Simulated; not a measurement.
# N_i (7-fold void) (0) in a 120-atom cell of Be3N2 (P6_3/mmc), part 2 of 2

How does the lattice of Be3N2 (P6_3/mmc) respond to N_i (7-fold void) at charge 0, and which states lie at the filling edge? The model is a cell of 120 host atoms with 1 N put in.

Plane-wave PAW DFT, PBEsol and r2SCAN; relaxation and single points of a defect supercell.

So far: The starting structure; Geometry, PBEsol.

## Step 2: Geometry, PBEsol (continued)

Level of this step: plane-wave PAW DFT, PBEsol; relaxation of all atoms of a defect supercell.

The steps of the relaxation:

| step | energy less that of the first step (eV) | largest force component (eV/Å) |
| --- | --- | --- |
| 1 | 0.0000 | 4.7154 |
| 2 | -3.2557 | 2.7374 |
| 3 | -5.3290 | 0.9322 |
| 4 | -5.8387 | 2.5590 |
| 5 | -6.5726 | 3.6275 |
| 6 | -7.6205 | 3.4522 |
| 7 | -8.5448 | 1.6762 |
| 8 | -9.5656 | 1.4332 |
| 9 | -10.3667 | 0.9141 |
| 10 | -10.5573 | 0.2470 |
| 11 | -10.5684 | 0.1085 |
| 12 | -10.5715 | 0.0258 |
| 13 | -10.5717 | 0.0058 |

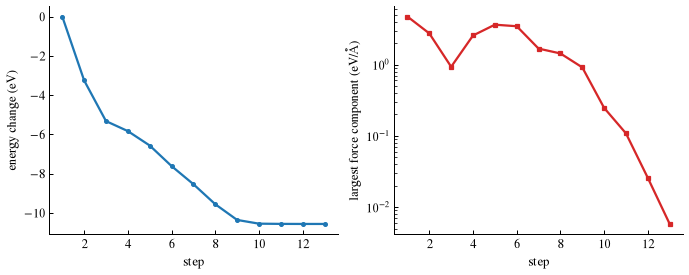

Energy and largest force along the relaxation.

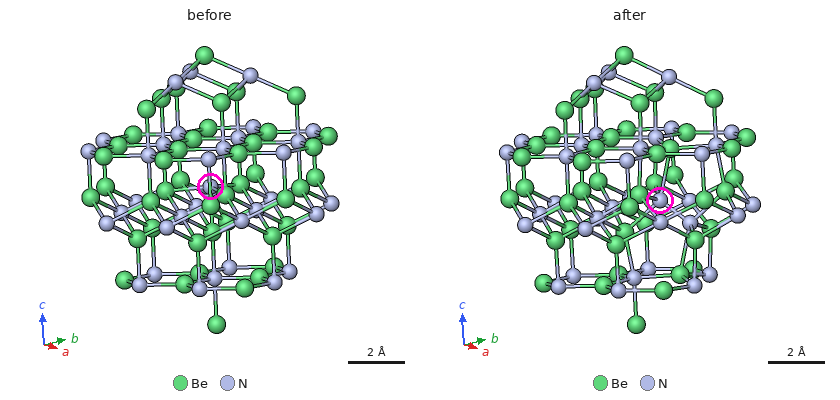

Before and after: the atoms that start within 5 Å of the centre. N121, which moves most, is ringed if it is among them.

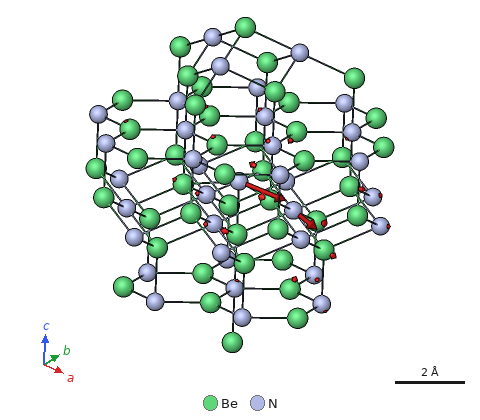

Displacements in the relaxation from the typed sites near the centre, exaggerated, the mean shift taken out; the longest in the cell stands for 1.18 Å.

The atoms that moved most (Å, from the sites as typed, ahead of the random displacement, the mean shift of all atoms taken out):

| atom | dx | dy | dz | length |
| --- | --- | --- | --- | --- |
| N121 | 0.001 | 1.095 | -0.451 | 1.185 |
| N110 | -0.001 | 0.515 | -0.411 | 0.659 |
| Be97 | -0.001 | -0.240 | 0.062 | 0.248 |
| Be91 | -0.100 | -0.179 | 0.084 | 0.222 |
| Be92 | 0.102 | -0.175 | 0.087 | 0.220 |
| Be63 | 0.001 | 0.214 | -0.047 | 0.219 |
| Be99 | 0.101 | 0.152 | -0.070 | 0.195 |
| Be68 | -0.103 | 0.148 | -0.073 | 0.194 |

The largest force component ends at 0.0058 eV/Å, within the tolerance of 0.02 eV/Å. The energy fell by 10.57 eV, counted from the randomly displaced start.

Neighbours of N121 at the end:

```
 atom  distance (Å)
 N110         1.349
 Be92         1.641
 Be91         1.641
 Be97         1.745
Be104         1.911
 Be63         2.411
 Be99         2.485
 Be68         2.485
 N109         2.533
  N51         2.536
```

Among the atoms that came to bonding distance: N110–N121 1.35 Å (from 1.86).

## Step 3: Single point on the relaxed structure

The relaxed structure is kept and the sampling changed to a 2×2×2 shifted mesh. This run also reports how far each state near the gap is spread, and the spin density at the nuclei.

The sampling is now a 2×2×2 shifted mesh.

q0_M1.point/input.yaml

```yaml
crystal:
  checkpoint: "../q0_M1.relax.run"
  host: checkpoint
basis:
  ecutwfc: 420
  xc_grid: 2
hamiltonian:
  xc: pbesol
kpoints:
  mp_grid: { grid: [2, 2, 2], shift: [0.5, 0.5, 0.5] }
magnetization:
  spin_polarized: true
  initial_magnetization: 1
  spin_locking: { lock_magnetization: hard }
scf:
  occupations: { method: fermi_dirac, width: 0.01 }
  max_iter: 60
output:
  forces: true
  eigenvalues: true
  charged_corrections:
    epsilon: [4.54, 4.54, 5.47]
    static_epsilon: [11.71, 11.71, 32.82]
    defect_position: [0.5, 0.666667, 0.09025]
  eigenstates: { localisation: true }
  populations: true
  efg: {}
checkpoint:
  read: "../q0_M1.relax.run"
  write: "../q0_M1.point.run"
  compress: false
  write_wavefunctions: false
  write_every: 100000
```

Run with:

```sh
> dft run input.yaml --threads 4 --pin off --max-ram 7536MiB --backend cpu --events-out ev --progress --plain --runs-dir out
```

Numbers of over 12 decimals in the logs are rounded to 6 here.

What it wrote:

```text
[...]
crystal.checkpoint: the structure is that of <dir>, a `relax` run, at its step 13: its result, under pbesol at a charge of 0 e; 121 atoms read, 0 with a starting moment; crystal.structure_sha256 for this input is
[...]
Crystal: 121 atoms, lattice volume = 812.349 Å³
Basis set: ecut = 420 eV, 15933 PW (Γ), exchange–correlation on 144×144×144 points (8 copies of the dense FFT grid, shifted against one another)
Bands: 316, of which v1, the nominal top of the filled ones, is band 195 counted from 1 (194 counted from 0)
Symmetry: 1 space group operations
[...]
k-points: 4 of 8 (time reversal used)
[...]
Stability of the state it starts from, as read at its close in the collinear treatment: not read negative (Ritz values of 1 − χ₀K, real part plus size of imaginary part, from 1.2 to 1.7, by its mixing steps under no symmetry); [...]
Starting moments: Σ|m| = 1 μB on 121 of 121 sites; this step starts from the density that it was given
[...]
iter 1 solved again at ethr=3.50e-7 eV; its pass at ethr=3.10e-3 eV (dr2=1.36e-3 eV) is discarded
[...]
SCF iter   6: F=-25181.387532 eV  HF=-25181.387532 eV  |F-HF|=1.65e-9  |Δ(HF+E_count)|=   1.25e-8  Δρ=5.21e-7 (↑4.90e-7 ↓5.21e-7)  dr2=4.57e-9  dr2_m=6.16e-10  M=1.000 μB ∫|m|=1.077 μB  ethr=2.29e-11  ⟨swp⟩=3.0  Hψ=5672  notcnv=0
SCF 1 converged in 6 iterations: F = -25181.387532 eV  dr2 = 4.57e-9
[...]
SCF converged after 6 iterations
[...]
Magnetization: 1.0000 μB (195.0000 up, 194.0000 down)
Absolute magnetization: 1.0781 μB (∫|ρ↑−ρ↓|, with the PAW one-centre terms)
[...]
Per-site moments (μB) at R_I (Å): [(0.000868554, 0.689043), (0.000805805, 0.689138), (0.000118787, 0.688466), [... 118 left out ...]
Free energy (F): -25181.387532 eV
[...]
Internal energy: -25181.387532 eV  (E = F + TS)
E sigma→0 (E₀):  -25181.387532 eV
Fermi energy:    8.648273 (↑ 10.085888, ↓ 8.648273) eV
[...]
--- Forces (eV/Å), atoms counted from 1 ---
  atom   1  Be    -0.00017632    -0.00781196    -0.00487199
  atom   2  Be    -0.00047031    -0.00703920    -0.00426904
  [... 30 atoms left out ...]
  atom  33  Be     0.00037074    -0.01517843     0.00138617
  [... 17 atoms left out ...]
  atom  51  N     -0.00892357     0.00907555     0.00426615
  [... 5 atoms left out ...]
  atom  57  N     -0.00004212     0.00039519     0.00154678
  [... 33 atoms left out ...]
  atom  91  Be    -0.01241889    -0.01523546    -0.00264913
  atom  92  Be     0.01246420    -0.01892176    -0.00731046
  [... 4 atoms left out ...]
  atom  97  Be     0.00318240    -0.00716755    -0.00253032
  [... 6 atoms left out ...]
  atom 104  Be    -0.00339021     0.00944532     0.01579879
  [... 4 atoms left out ...]
  atom 109  N      0.01165457     0.00462211     0.00438638
  [... 5 atoms left out ...]
  atom 115  N      0.00090877    -0.00029937    -0.00716784
  [... 5 atoms left out ...]
  atom 121  N     -0.00145793    -0.00370784    -0.02764026
  max |Σ_I F_I| component: 4.76e-5 eV/Å
--- PAW observables at the nuclei: V_zz in 10²¹ V/m², potentials from the cell's mean, atoms counted from 1 ---
  [... 64 lines on atoms farther from the defect left out ...]
  atom  33  Be V_zz =    -0.406194   η = 0.3641   by run symmetry: allowed
            electrostatic potential = -243.780053 V   contact ρ = 235.696165 e/Å³   contact ρ_s (e/Å³): all electrons +0.002783, valence +0.002690
  [... 34 lines on atoms farther from the defect left out ...]
  atom  51  N  V_zz =    +1.531727   η = 0.2183   by run symmetry: allowed
[...]
atom  57  N  V_zz =    +2.434226   η = 0.0799   by run symmetry: allowed
[...]
atom  91  Be V_zz =    +0.323830   η = 0.8785   by run symmetry: allowed
[...]
atom  92  Be V_zz =    +0.327501   η = 0.8885   by run symmetry: allowed
[...]
atom  97  Be V_zz =    +0.457310   η = 0.7180   by run symmetry: allowed
[...]
atom 104  Be V_zz =    +1.009693   η = 0.1336   by run symmetry: allowed
[...]
atom 109  N  V_zz =    +1.522693   η = 0.1836   by run symmetry: allowed
[...]
atom 115  N  V_zz =    +2.000288   η = 0.2636   by run symmetry: allowed
[...]
atom 121  N  V_zz =    -9.041386   η = 0.4722   by run symmetry: allowed
[...]
--- Band table (eV; the first three rows and the last of 8) ---
[...]
[... further k-points left out ...]
--- Löwdin populations: 121 sites ---
  site symbol       q [e]    m [muB]
     0     Be      0.5170    -0.0000
     1     Be      0.5169    -0.0000
  [... 30 atoms left out ...]
    32     Be      0.5191    -0.0001
  [... 17 atoms left out ...]
    50      N      6.7964     0.0226
  [... 5 atoms left out ...]
    56      N      6.8578     0.0002
  [... 33 atoms left out ...]
    90     Be      0.5044    -0.0018
    91     Be      0.5044    -0.0018
  [... 4 atoms left out ...]
    96     Be      0.5035     0.0017
  [... 6 atoms left out ...]
   103     Be      0.5016    -0.0000
  [... 4 atoms left out ...]
   108      N      6.7949     0.0246
  [... 5 atoms left out ...]
   114      N      6.8586     0.0325
  [... 5 atoms left out ...]
   120      N      6.0745     0.3496
  spilling = 0.048264 (of n_electrons = 389.000000)
```

Wall time 3.3 min (4 threads of Arm Neoverse V2, shared host); peak memory 5.2 GiB.

Under PBEsol at a 2×2×2 shifted mesh the largest force component on this structure is 0.03 eV/Å.

From eigenstates.tsv, first k-point; energies on the run's zero. The participation number counts the atoms that a state is spread over, of 121; bands count from 0.

```
spin  band  energy (eV)  occupation  participation  largest share on  share
down   188        7.325        1.00           58.8               N56   0.03
down   189        7.438        1.00           59.1               N55   0.03
down   190        7.440        1.00           60.0               N87   0.03
down   191        7.527        1.00           57.3              N115   0.03
down   192        7.757        1.00           65.7               N87   0.02
down   193        8.318        1.00            9.0              N110   0.22
down   194        8.963        0.00            7.0              N110   0.26
down   195       12.317        0.00          111.9              Be63   0.02
down   196       12.355        0.00           83.3              Be13   0.02
down   197       12.481        0.00           73.8              Be14   0.03
down   198       12.915        0.00           92.5              Be78   0.02
  up   189        7.428        1.00           60.0               N87   0.03
  up   190        7.433        1.00           58.6               N86   0.03
  up   191        7.512        1.00           56.9              N115   0.03
  up   192        7.747        1.00           66.2               N87   0.02
  up   193        8.175        1.00            9.9              N110   0.21
  up   194        8.282        1.00            8.5              N110   0.23
  up   195       12.306        0.00          111.3              Be63   0.02
  up   196       12.352        0.00           83.3              Be13   0.02
  up   197       12.474        0.00           74.2              Be14   0.03
  up   198       12.911        0.00           92.6              Be78   0.02
  up   199       12.973        0.00           90.6              Be14   0.03
```

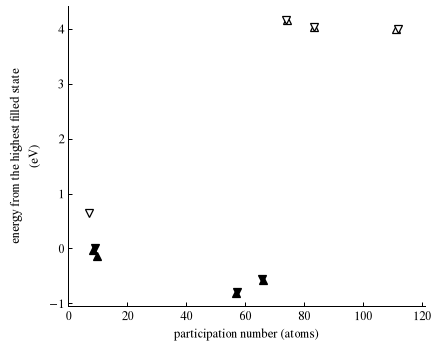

States next to the filling edge at the first k-point: energy against spread. Filled marks are occupied, open marks empty; triangles up and down are the spins.

Under PBEsol at the first k-point of a 2×2×2 shifted mesh, the highest filled state is spin down, spread over 9 of 121 atoms, and the lowest empty one, 0.64 eV above it, is spin down, spread over 7 of 121 atoms.

Löwdin populations of the atoms near the centre, and their excess over far atoms of the same element, which can also hold differences between inequivalent host sites (the log counts sites from 0):

```csv
atom,distance from the centre (Å),electrons,excess
N121,1.18,6.074,-0.756
Be97,1.59,0.504,-0.016
Be91,1.65,0.504,-0.015
Be92,1.65,0.504,-0.015
Be33,1.74,0.519,0.000
N51,1.94,6.796,-0.034
N109,1.94,6.795,-0.036
Be104,2.09,0.502,-0.018
```

The largest moments in the atoms' spheres: N110 0.16, N121 0.16, N120 0.02, N115 0.02, N89 0.02, N116 0.02 μB.

Contact couplings A = (2/3) μ0 ge μB gN μN ρs / (2S h), for each element's most abundant magnetic isotope:

| atom | isotope | distance from the centre (Å) | contact spin density (e/Å³) | A (MHz) |
| --- | --- | --- | --- | --- |
| Be97 | 9Be | 1.59 | 0.112 | -10.4 |
| Be63 | 9Be | 3.49 | 0.112 | -10.4 |
| N110 | 14N | 2.51 | 0.109 | 5.2 |
| N121 | 14N | 1.18 | 0.109 | 5.2 |
| N81 | 14N | 4.51 | 0.0744 | 3.6 |
| N109 | 14N | 1.94 | 0.0743 | 3.6 |
| N115 | 14N | 2.31 | 0.0670 | 3.2 |
| N120 | 14N | 4.43 | 0.0670 | 3.2 |
| N19 | 14N | 4.52 | 0.0665 | 3.2 |
| N51 | 14N | 1.94 | 0.0665 | 3.2 |

## Step 4: Single point, r2SCAN

r2SCAN on the same structure is run to see how far the result rests on the functional, though not on the errors that semilocal functionals share; the sampling changes too, to one point at (¼, ¼, ¼), so differences hold both changes.

The sampling is now one point at (¼, ¼, ¼).

q0_M1.r2scan/input.yaml

```yaml
crystal:
  checkpoint: "../q0_M1.relax.run"
  host: checkpoint
basis:
  ecutwfc: 500
  xc_grid: 2
hamiltonian:
  xc: r2scan
kpoints:
  mp_grid: { grid: [1, 1, 1], shift: [0.25, 0.25, 0.25] }
magnetization:
  spin_polarized: true
  initial_magnetization: 1
  spin_locking: { lock_magnetization: hard }
scf:
  occupations: { method: fermi_dirac, width: 0.01 }
  max_iter: 60
output:
  forces: true
  eigenvalues: true
  charged_corrections:
    epsilon: [4.54, 4.54, 5.47]
    static_epsilon: [11.71, 11.71, 32.82]
    defect_position: [0.5, 0.666667, 0.09025]
checkpoint:
  write: "../q0_M1.r2scan.run"
  compress: false
  write_wavefunctions: false
  write_every: 100000
```

What it wrote:

```text
[...]
Warning: This run holds its total moment fixed (magnetization.spin_locking.lock_magnetization: hard) and mixes its density by anderson or broyden (scf.mixing.algorithm, typed or taken by auto). [...]
[...]
Crystal: 121 atoms, lattice volume = 812.349 Å³
Basis set: ecut = 500 eV, 20549 PW (Γ), exchange–correlation on 144×144×144 points (8 copies of the dense FFT grid, shifted against one another)
Bands: 316, of which v1, the nominal top of the filled ones, is band 195 counted from 1 (194 counted from 0)
Symmetry: 1 space group operations
[...]
k-points: 1
[...]
Starting moments: Σ|m| = 1 μB on 2 of 121 sites
[...]
--- Forces (eV/Å), atoms counted from 1 ---
  atom   1  Be    -0.00494566    -0.04024063    -0.02549715
  atom   2  Be     0.00400156    -0.03946838    -0.02478500
  [... 30 atoms left out ...]
  atom  33  Be     0.00138900    -0.04033460    -0.00434322
  [... 17 atoms left out ...]
  atom  51  N      0.00513920     0.01469117    -0.00054555
  [... 5 atoms left out ...]
  atom  57  N      0.00049763    -0.00649720    -0.00741045
  [... 33 atoms left out ...]
  atom  91  Be     0.07952933     0.03745762    -0.00429851
  atom  92  Be    -0.07864453     0.03034428    -0.01340356
  [... 4 atoms left out ...]
  atom  97  Be     0.00531419     0.00746075    -0.00733498
  [... 6 atoms left out ...]
  atom 104  Be    -0.00672670    -0.00281757     0.02431760
  [... 4 atoms left out ...]
  atom 109  N     -0.00115372     0.00654632    -0.00239289
  [... 5 atoms left out ...]
  atom 115  N     -0.01778376    -0.01648727    -0.00657707
  [... 5 atoms left out ...]
  atom 121  N     -0.00302567     0.08595209    -0.06320656
  max |Σ_I F_I| component: 3.52e-2 eV/Å
--- Band table (eV) ---
[...]
[key lines of the parts left out:]
SCF converged after 14 iterations
Magnetization: 1.0000 μB (195.0000 up, 194.0000 down)
Free energy (F): -25714.580982 eV
Fermi energy:    8.731305 (↑ 10.504633, ↓ 8.731305) eV
```

It took 89 s on 4 threads; peak memory 3.6 GiB; 5.9 min of CPU time.

Under r2SCAN at one point at (¼, ¼, ¼) the largest force component on this structure is 0.09 eV/Å. Filled and empty levels lie 1.05 eV apart, against 0.64 eV under PBEsol at the same k-points.

The largest moments in the atoms' spheres: N110 0.18, N121 0.18, N120 0.02, N115 0.02, N81 0.02, N109 0.02 μB.

From the caveats of place-levels on the PBEsol run of this state at a 2×2×2 shifted mesh, each cut to its opening words:

- charge 0 (1 μB): the far atoms show a dipole or second moment of the defect's charge, for which the correction takes or leaves out 0.543 eV: further moments aren't read, and [...]
- charge 0 (1 μB): its displacements don't fall off away from the defect: farther atoms stand 0.015 Å off the host's places

## Step 5: Results

* charge: 0
* total moment: 1.00 μB, locked in the input
* energy gained in the first finished relaxation of this state as set up: 10.57 eV, from the start as set up
* largest displacement from the places given at the start (PBEsol): 1.18 Å
* neighbours of N121 (PBEsol): N 1.35, Be 1.64, Be 1.64, Be 1.75, Be 1.91, Be 2.41 Å
* highest filled state at the first k-point: spin down, spread over 9 of 121 atoms
* lowest empty state at the first k-point: 0.64 eV above it, spin down, spread over 7 of 121 atoms
* largest contact hyperfine coupling: -10.4 MHz (9Be, Be97)

**Reading.** At charge 0 the cell relaxes by 10.57 eV from its start (a figure that depends in part on that start) in its first finished relaxation; after the last one (PBEsol) atoms stand up to 1.18 Å from the places given at the start; at the first k-point the highest filled state is spread over 9 of 121 atoms and the lowest empty one lies 0.64 eV above it. place-levels (PBEsol) holds charge 0 at 1 μB, and puts (+1/0) at 0.37 eV and (0/−1) at 0.82 eV above the valence top, with a gap of 3.25 eV. The energy fell by 10.572 eV from the randomly displaced start; against the sites as typed, N121 ends farthest off, by 1.18 Å, once the mean shift is taken out. N121 ends 1.18 Å from where it was put, so the defect's name tells the start alone. Limits: PBEsol makes the gap too small and tends to spread out bound carriers.

[Logs are printed without paths, hosts, clocks, repeated set-up lines and the standing remarks that a program may print on its own settings, such as how far it seeks lower states.]

[Hosts, paths, dates, database ids (printed as entryN), source tags and the programs' standing remarks are cut or masked in the printed files.]

[A defect's name tells the site on which it was built; relaxed atoms can leave that site.]

[For some hosts the program warned that the k-mesh of the response run may be too coarse for force constants and the static dielectric constant; such warnings are not shown here.]
